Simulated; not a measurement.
Field-gradient calculation of CsO2

System: CsO2 (3 atoms in the cell).
Method: DFT PBEsol, scalar-relativistic, plane waves, PAW, no spin polarisation.

The structure derives from an entry of the Crystallography Open Database. Figures and captions count atoms from 1; the log counts them from 0 in places.

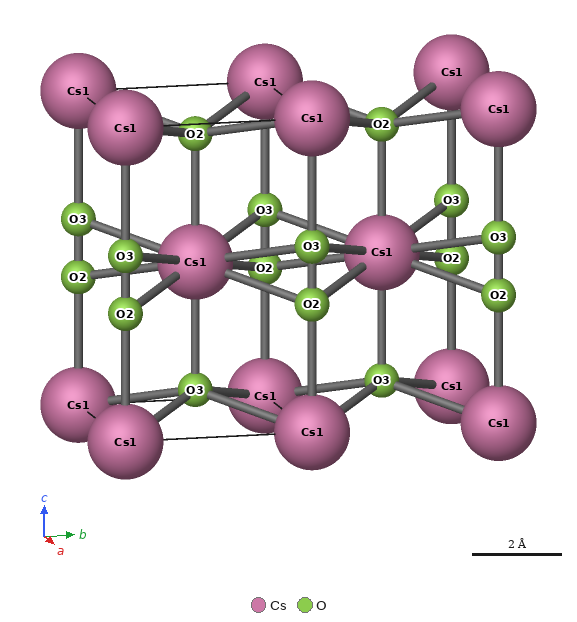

Figure 1. The input geometry (ball-and-stick view of the cell 2 times as large as that of the calculation, set on its symmetry axes, repeated 1 × 2 × 1, seen slightly off an axis; atoms are numbered from 1 in the order of the input). Near neighbours in the crystal (not all of them lie inside the picture): Cs has 10 O at 2.94 to 3.13 Å; O has 5 Cs at 2.94 to 3.13 Å and 1 O at 1.33 Å.

Input
```yaml
crystal:
  lattice:
    - [-2.1632420615, 2.1632420615, 3.5993301529]
    - [2.1632420615, -2.1632420615, 3.5993301529]
    - [2.1632420615, 2.1632420615, -3.5993301529]
  atoms:
    - { symbol: Cs, position: [0.0, 0.0, 0.0] }
    - { symbol: O, position: [0.4077487524, 0.4077487524, 0.0] }
    - { symbol: O, position: [0.5922512476, 0.5922512476, 0.0] }
basis:
  ecutwfc: 420
kpoints:
  mp_grid: { grid: [14, 14, 14] }
hamiltonian:
  xc: pbesol
scf:
  occupations: { method: fermi_dirac, width: 0.15 }
output:
  forces: true
  stress: true
  eigenvalues: true
  efg: {}
checkpoint:
  read: start.run
  write: ck
  compress: false
  write_wavefunctions: false
  write_every: 100000
```

Machine: 1 thread of Intel Xeon (Sapphire Rapids), 360 GiB of memory available, shared host.

Launched with:
```bash
dft run input.yaml --threads 1 --pin off --max-ram 2560MiB --backend cpu --events-out ev --progress --plain --runs-dir out
```

Output
```
Cs: output.efg is read without spin–orbit coupling, which moves field gradients at and beside such atoms by some per cent and up to a factor of two; PAW files take it under magnetization.noncollinear and magnetization.spin_orbit
Engine: dft, x86_64-unknown-linux-gnu
Pseudopotentials: kind: paw
Pseudopotential: Cs, paw, valence charge 9, recommended cutoff 420 eV (normal), Cs.paw
Pseudopotential: O, paw, valence charge 6, recommended cutoff 420 eV (normal), O.paw
Functional definition: PBEsol
  exchange = pbesol_x
  correlation = pbesol_c
Crystal: 3 atoms, lattice volume = 67.374 Å³
Basis set: ecut = 420 eV, 1301 PW (Γ), exchange–correlation on 64×64×64 points (8 copies of the dense FFT grid, shifted against one another)
Bands: 15, of which v1, the nominal top of the filled ones, is band 11 counted from 1 (10 counted from 0)
Symmetry: 16 space group operations
Space group: I4/mmm (ITA 139), of the structure as read, at distance tolerance 4.1e-5 Å
k-points: 244 of 2744
Non-local potential: Cs, projectors of the file, l = 0: 3, l = 1: 2, l = 2: 2, l = 3: 2
Non-local potential: O, projectors of the file, l = 0: 2, l = 1: 2, l = 2: 1
PAW form: soft (Blöchl's): semilocal exchange-correlation on the pseudo side does not see the compensation charge
PAW frozen core: Cs, regenerated for the run's functional, and the local potential with it (the file was generated under x = pbe(κ = 0.804, μ = 0.2195149727645171), c = pbe(β = 0.06672455060314922))
PAW frozen core: O, regenerated for the run's functional, and the local potential with it (the file was generated under x = pbe(κ = 0.804, μ = 0.2195149727645171), c = pbe(β = 0.06672455060314922))
PAW one-centre angular grid: Cs, 194 points (default); XC on 64 Gauss nodes
PAW one-centre angular grid: O, 110 points (default); XC on 64 Gauss nodes
Initial density: read from a saved state, or passed on in memory by an earlier SCF of this step, an earlier step, the calling program or the single point that the run made first
Initial wavefunctions: pseudopotential atomic-orbital guess
Functional: x = pbesol(κ = 0.804, μ = 0.12345679012345678), c = pbesol(β = 0.046)
iter 1 solved again at ethr=3.02e-7 eV; its pass at ethr=3.10e-3 eV (dr2=6.35e-5 eV) is discarded
SCF iter   1: F=—  HF=-6705.105357 eV  |F-HF|=—  |Δ(HF+E_count)|=         —  Δρ=3.84e-7  dr2=8.70e-11  ethr=3.02e-7  ⟨swp⟩=3.1  Hψ=31126  notcnv=0
eigensolver tolerance schedule: the retry pair's looser diagonalisation over-reported the residual by 729312.54 of it (diagonalisation noise at an unbounded share of the residual, at the tolerance the schedule requests for it); recorded, not acted on — ethr = c·dr2/N_el stays at c = 1.0e-1
preconditioner: auto → LDOS  [metal: Δε(μ)=0.001 eV  Ē_g=12.057 eV  σ=0.150 eV  W_gap=0.00  n_scr=14 (ndim 8)  ℏωp=18.7 eV  f_vac=0.065  D(μ)=4.23/eV (n_scr^D=50)  β→1.0]
SCF iter   2: F=-6705.105357 eV  HF=-6705.105357 eV  |F-HF|=1.15e-10  |Δ(HF+E_count)|=   1.63e-8  Δρ=4.83e-7  dr2=1.37e-10  ethr=1.00e-12  ⟨swp⟩=6.0  Hψ=16563  notcnv=0
SCF 1 converged in 2 iterations: F = -6705.105357 eV  dr2 = 1.37e-10
  greatest PAW one-centre occupation: 0.925 electrons in one spin orbital (limit 2), on the Cs atom at site 0 (counted from 0), in its partial waves of l = 0
SCF converged after 2 iterations
Free energy (F): -6705.105357 eV
Harris-Foulkes:  -6705.105357 eV  (|F-HF|=1.15e-10)
Internal energy: -6704.819891 eV  (E = F + TS)
E sigma→0 (E₀):  -6704.962624 eV
Entropy (-TS):   -0.285466 eV (-95.155 meV/atom)
Fermi energy:    4.591644 eV
--- Per-component energies (eV) ---
  E_band       = -98.753378
  E_kinetic    = 487.871388
  E_local      = -1166.759784  (includes V_loc(G=0)·N_el)
  E_nonlocal   = 128.741642
  E_hartree    = 426.649265
  E_xc         = -316.829190
  E_vxc        = -310.897717  (∫ρ·V_xc dr)
  E_paw        = -5286.444707  (= ΣΔE_a)
  E_vpaw       = -91.012265  (= ΣTr[D̂ρ^β])
  E_aug_tail   = 0.004596  (compensation charges beyond the density's cutoff)
  E_ewald      = -978.267838
  E_core_change = 0.214736  (= ΣΔE_core)
  E_smearing   = -0.285466  (= −TS)
  E_closure    = -0.000000  (closes the sum)
  Σ components = -6705.105357   (vs F -6705.105357, Δ=0.00e0)
--- Forces (eV/Å), atoms counted from 1 ---
  atom   1  Cs     0.00000000    -0.00000000    -0.00000000
  atom   2  O      0.00000000     0.00000000    -0.00006997
  atom   3  O     -0.00000000     0.00000000     0.00006997
  max |Σ_I F_I| component: 2.46e-28 eV/Å
--- Stress (GPa, compression-positive) ---
        0.001624       0.000000       0.000000
        0.000000       0.001624      -0.000000
        0.000000       0.000000       0.000329
  P = ⅓ Tr σ = 0.0012 GPa (0.012 kbar)
--- PAW observables at the nuclei: V_zz in 10²¹ V/m², potentials from the cell's mean, atoms counted from 1 ---
  atom   1  Cs V_zz =    -1.584304   η = 0.0000   by run symmetry: allowed
            electrostatic potential = -9373.944414 V   contact ρ = none
  atom   2  O  V_zz =   +21.295327   η = 0.0000   by run symmetry: allowed
            electrostatic potential = -618.844886 V   contact ρ = none
  atom   3  O  V_zz =   +21.295327   η = 0.0000   by run symmetry: allowed
            electrostatic potential = -618.844886 V   contact ρ = none
--- Band table (eV; the first three rows and the last of 244) ---
  k-point 0: bands = ["-18.8970", "-15.9202", "-9.3654", "-2.8457", "-2.8457", "-2.5745", "-2.0907", "-0.2902", "-0.2902", "4.1388", "4.1388", "8.6146", "9.6595", "11.7891", "12.0748"]
  k-point 1: bands = ["-18.8914", "-15.9238", "-9.3697", "-2.8795", "-2.8078", "-2.5802", "-2.0666", "-0.4335", "-0.2777", "4.1146", "4.1860", "8.7910", "9.8149", "11.7964", "11.8534"]
  k-point 2: bands = ["-18.8765", "-15.9321", "-9.3821", "-2.9724", "-2.7557", "-2.5931", "-1.9900", "-0.7452", "-0.2428", "4.0464", "4.3061", "9.2405", "10.2675", "11.3208", "11.7735"]
  k-point 243: bands = ["-18.8324", "-15.9328", "-9.6291", "-3.1659", "-3.1659", "-2.7249", "-1.7988", "-0.1063", "-0.1063", "4.6610", "4.6610", "8.3675", "10.3543", "10.8811", "13.0348"]
```

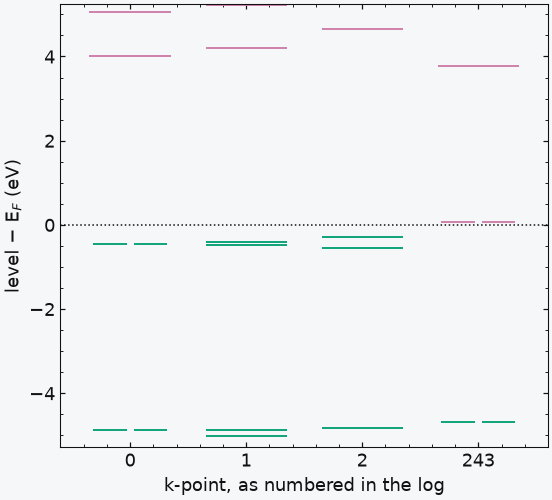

Figure 2. Kohn–Sham levels near the Fermi level (dotted) at the few k-points that the log prints; levels within 0.02 eV of each other stand side by side. The system is metallic on the full mesh.

Results in brief

```json
{"quantity": "outcome", "value": "converged"}
{"quantity": "space group (tolerance 0.01 Å)", "value": "I4/mmm (139)"}
{"quantity": "electrons treated", "value": "21"}
{"quantity": "free energy", "value": "−6705.1054 eV"}
{"quantity": "Fermi energy", "value": "4.592 eV"}
{"quantity": "gap on the k-point mesh", "value": "none (metallic)"}
{"quantity": "pressure", "value": "0.00 GPa"}
{"quantity": "field gradient V_zz (10²¹ V/m²)", "value": "Cs −1.58, O 21.30, O 21.30"}
{"quantity": "largest force (length of the vector)", "value": "under 0.001 eV/Å"}
{"quantity": "wall time", "value": "9.8 s"}
{"quantity": "peak memory", "value": "0.61 GiB"}
```

Remarks

Results for this metal are sensitive to the k-point mesh. Warnings of the run: the field gradients leave out spin–orbit coupling. The cell holds an odd number of electrons but the run has no spin polarisation, so it comes out as a metal.
